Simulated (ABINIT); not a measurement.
# BaO (Fm-3m): a self-consistent loop beyond G0W0, cycle by cycle, part 3 of 3

Aim: iterate the self-energy on BaO (Fm-3m) and follow the gap from cycle to cycle.

ABINIT 10.8.3; LDA and many-body steps on it, plane waves. Known limits of the many-body steps: not at the basis limit; no spin-orbit coupling; coarse k mesh.

So far. Step 10 (evGW, cycle 1): Against G0W0 in ABINIT (4×4×4 mesh, 46 bands, screening to 106.1 eV, Godby-Needs plasmon pole), the gap moves by +0.606 eV. Step 13 (evGW, cycle 2): Against the cycle before, the gap moves by +0.070 eV.

The database entry behind the starting cell differs from later determinations by our own check (about 0.7 % short), so it need not match the best structure at ambient conditions.

## Step 15: Screening, 4×4×4 mesh, 46 bands, screening to 106.1 eV

This step: RPA screening on LDA from quasiparticle energies, plane waves, norm-conserving pseudopotentials.

File run.abi:

```
acell 3*1.0 Angstrom
rprim 
  -0.000000000000 2.750000000000 2.750000000000
  2.750000000000 -0.000000000000 2.750000000000
  2.750000000000 2.750000000000 -0.000000000000
ntypat 2
znucl 56 8
natom 2
typat 1 2
xred 
  0.000000000000 0.000000000000 0.000000000000
  0.500000000000 0.500000000000 0.500000000000
pp_dirpath "pseudos"
pseudos "Ba.upf, O.upf"
ecut 36
ngkpt 4 4 4
nshiftk 1
shiftk 0 0 0
kptopt 1
chksymbreak 0
istwfk *1
occopt 1
irdwfk 1
optdriver 3
nband 46
ecuteps 3.9
inclvkb 2
awtr 1
symchi 1
irdqps 1
gwcalctyp 10
nqptdm 7
qptdm 
  0.2500000000 0.0000000000 0.0000000000
  0.5000000000 0.0000000000 0.0000000000
  0.2500000000 0.2500000000 0.0000000000
  0.5000000000 0.2500000000 0.0000000000
  -0.2500000000 0.2500000000 0.0000000000
  0.5000000000 0.5000000000 0.0000000000
  -0.2500000000 0.5000000000 0.2500000000
indata_prefix "in"
outdata_prefix "out"
tmpdata_prefix "tmp"
```

File mrgscr.stdin:

```
2
merged
q0_SCR
out_SCR
1
```

Command:

```bash
$ OMP_NUM_THREADS=1 mpirun -n 4 abinit run.abi > log; mrgscr < mrgscr.stdin
```

Numbers of over 12 decimals in the logs are rounded to 6 here.

Output:

```text
.Version 10.8.3 of ABINIT. v10.8.2 released Aug 2026.

 Symmetries : space group Fm -3 m (#225); Bravais cF (face-center cubic)
[... echo of the input left out ...]
== DATASET  1 ==================================================================
-   mpi_nproc: 4, omp_nthreads: 1 (-1 if OMP is not activated)

--- !DatasetInfo
iteration_state: {dtset: 1, }
dimensions: {natom: 2, nkpt: 8, mband: 46, nsppol: 1, nspinor: 1, nspden: 1, mpw: 2914, }
cutoff_energies: {ecut:  36.0, pawecutdg:  -1.0, }
[...]
q-point number  1        q = ( 0.250000, 0.000000, 0.000000) [r.l.u.]
--------------------------------------------------------------------------------
[... chi0 elements left out ...]
  Average fulfillment of the sum rule on Im[epsilon] for q-point    2 :     90.33  [%]

--------------------------------------------------------------------------------
  q-point number  2        q = ( 0.500000, 0.000000, 0.000000) [r.l.u.]
--------------------------------------------------------------------------------
[... chi0 elements left out ...]
  Average fulfillment of the sum rule on Im[epsilon] for q-point    3 :     79.72  [%]

 [... 5 further q-points ...]
```

Wall time 6.7 s (4 MPI ranks of Arm Neoverse V1, shared host); peak memory 0.48 GiB; 26 s of CPU time.

Numbers from this step:

```yaml
plasma_frequency: 23.03 eV
plane_waves_in_the_screening_matrix: 113
```

This screening reads the quasiparticle levels of the cycle before.

## Step 16: evGW, cycle 3

This step: evGW on LDA, plane waves, norm-conserving pseudopotentials.

Edit run.abi of step 15 so:

```diff
@@ -23,12 +23,10 @@
 irdwfk 1
-optdriver 3
+optdriver 4
 nband 46
-ecuteps 3.9
-inclvkb 2
-awtr 1
-symchi 1
-irdqps 1
 gwcalctyp 10
-nqptdm 7
-qptdm 
+ecutsigx 36
+symsigma 1
+nkptgw 8
+kptgw 
+  0.0000000000 0.0000000000 0.0000000000
   0.2500000000 0.0000000000 0.0000000000
@@ -40,2 +38,15 @@
   -0.2500000000 0.5000000000 0.2500000000
+bdgw 
+  1 12
+  1 12
+  1 12
+  1 12
+  1 12
+  1 12
+  1 12
+  1 12
+ecuteps 3.9
+irdscr 1
+ppmodel 1
+irdqps 1
 indata_prefix "in"
```

Command:

```bash
$ OMP_NUM_THREADS=1 mpirun -n 4 abinit run.abi > log
```

Output:

```text
.Version 10.8.3 of ABINIT. v10.8.2 released Aug 2026.

 Symmetries : space group Fm -3 m (#225); Bravais cF (face-center cubic)
[... echo of the input left out ...]
== DATASET  1 ==================================================================
-   mpi_nproc: 4, omp_nthreads: 1 (-1 if OMP is not activated)

--- !DatasetInfo
iteration_state: {dtset: 1, }
dimensions: {natom: 2, nkpt: 8, mband: 46, nsppol: 1, nspinor: 1, nspden: 1, mpw: 2914, }
cutoff_energies: {ecut:  36.0, pawecutdg:  -1.0, }
[...]
.  kptgw no:  3; Maximum DeltaE = (  -0.450   0.095) for band index:  1
[...]
.  kptgw no:  7; Maximum DeltaE = (  -0.838   0.016) for band index:  1
.  kptgw no:  8; Maximum DeltaE = (   0.211   0.008) for band index:  1

== END DATASET(S) ==============================================================
================================================================================

 -outvars: echo values of variables after computation  --------
           etotal      0.0000000000E+00
            nband          46
             nkpt           8
          spgroup         225
 [... the other variables as echoed above ...]

 Calculation completed.
```

Elapsed: 25 s, on 4 MPI ranks; peak memory 0.9 GiB.

Numbers from this step:

```yaml
quasiparticle_gap_on_the_mesh: 3.778 eV
gap_of_the_density_functional_on_the_mesh: 1.801 eV
k_of_the_valence_top: 0.5, 0.5, 0
k_of_the_conduction_bottom: 0.5, 0.5, 0
least_direct_quasiparticle_gap_on_the_computed_points: 3.778 eV
```

Against the cycle before, the gap moves by +0.008 eV.

## Step 17: Side by side

Times are wall times on 4 MPI ranks of Arm Neoverse V1, shared host, good to a factor of about two. A run's time includes the screening step that it read.

| run | mesh | bands | screening cutoff (eV) | DFT gap (eV) | gap on the mesh (eV) | direct (eV) | ε∞ used | time |
| --- | --- | --- | --- | --- | --- | --- | --- | --- |
| G0W0 | 4×4×4 | 46 | 106.1 | 1.801 | 3.094 | 3.094 | 4.35 | 11 s |
| evGW0, cycle 1 | 4×4×4 | 46 | 106.1 | 1.801 | 3.364 | 3.364 | 4.35 | 32 s |
| evGW0, cycle 2 | 4×4×4 | 46 | 106.1 | 1.801 | 3.299 | 3.299 | 4.35 | 32 s |
| evGW0, cycle 3 | 4×4×4 | 46 | 106.1 | 1.801 | 3.296 | 3.296 | 4.35 | 32 s |
| evGW, cycle 1 | 4×4×4 | 46 | 106.1 | 1.801 | 3.700 | 3.700 | 3.68 | 34 s |
| evGW, cycle 2 | 4×4×4 | 46 | 106.1 | 1.801 | 3.770 | 3.770 | 3.56 | 34 s |
| evGW, cycle 3 | 4×4×4 | 46 | 106.1 | 1.801 | 3.778 | 3.778 | 3.55 | 34 s |

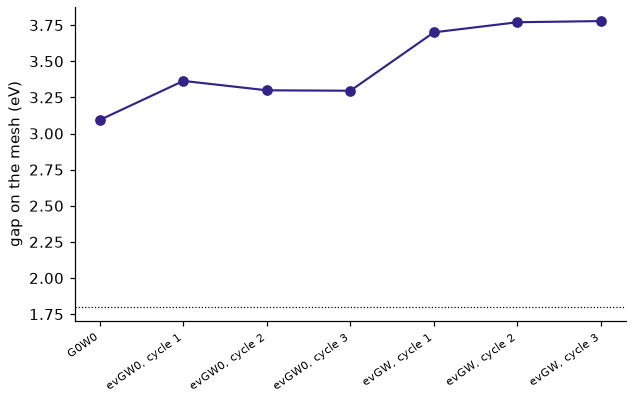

The gap through the cycles; the dotted line is the starting gap.

## Step 18: Results

* G0W0: 3.094 eV
* evGW0, cycle 1: 3.364 eV
* evGW0, cycle 2: 3.299 eV
* evGW0, cycle 3: 3.296 eV
* evGW, cycle 1: 3.700 eV
* evGW, cycle 2: 3.770 eV
* evGW, cycle 3: 3.778 eV
* known limits: not at the basis limit; no spin-orbit coupling; coarse k mesh

**Reading.** Only the bands that the input lists are updated; the others, empty or deep, keep the functional's energies or take a rigid shift. The evGW loop starts from the last levels of evGW0, so its cycles and time come on top of those. evGW0 ends at 3.30 eV, +0.20 eV from G0W0, after 3 cycles that took 73 s beside the first screening; the last moved the gap by 0.003 eV. evGW ends at 3.78 eV, +0.68 eV from G0W0, after 3 cycles that took 1.7 min beside the first screening; the last moved the gap by 0.008 eV. The first cycle of evGW0 takes the full correction, without the factor Z, so it overshoots the one-shot value. Bands and cutoff are finite, so the gap is not at the basis limit. The miss can reach some tenths of an eV and take either sign; the mesh is an error of its own. The 4×4×4 mesh is coarse for this cell, which bears on the long-range parts of exchange and screening. In the updated screening the q = 0 part is built from Kohn-Sham bands under a rigid shift, the other q from the quasiparticle levels. The many-body steps are scalar-relativistic: spin-orbit coupling is not in them.

[Paths, hosts, dates, memory and timing lines, banners, echoed tables and standing remarks are left out of the program output.]

[Logs are printed without paths, hosts, clocks, repeated set-up lines and the standing remarks that a program may print on its own settings, such as how far it seeks lower states.]

[Runs of the session that timed out or met a known fault of the program may be left out.]

[Hosts, paths, dates, database ids (printed as entryN), source tags and the programs' standing remarks are cut or masked in the printed files.]

[G0W0 gaps are taken among the corrected bands and points alone; a level outside them can change the order at an edge.]

[Where the unnamed code stands beside ABINIT at settings called matched, ABINIT's density can come from a denser mesh and the files from another edition; pairs whose starting gaps differed by over 0.03 eV were left out, so agreement reads better than it is.]
